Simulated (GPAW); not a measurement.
# Electron bands of Al₂Cu

Khatyrkite (Al₂Cu) (space group I4/mcm, No. 140), a = 6.067 Å and c = 4.877 Å. The plot shows bands taken from an LDA calculation by GPAW (a plane-wave cutoff of 420 eV and 10 × 10 × 10 k-points). Dots are the computed points. Zero is the Fermi level.

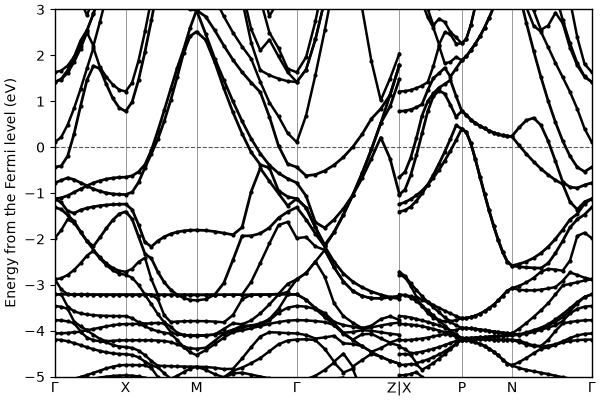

Five bands cross the Fermi level on these lines, so there is no gap. The lowest of them runs from −3.27 eV between Z and Γ (about 9 % of the way from Z) to 0.40 eV at P. Another, higher up, runs from −2.58 eV at N to 0.47 eV between P and X (about 9 % of the way from P).

Cost of the run (GPAW, SCF and bands, LDA, Al2Cu, 6 atoms, k-mesh 10×10×10, cutoff 420 eV, dense mesh 12×12×12): 94 s of wall time on 4 MPI ranks of Intel Xeon Platinum 8488C (Sapphire Rapids), shared host.
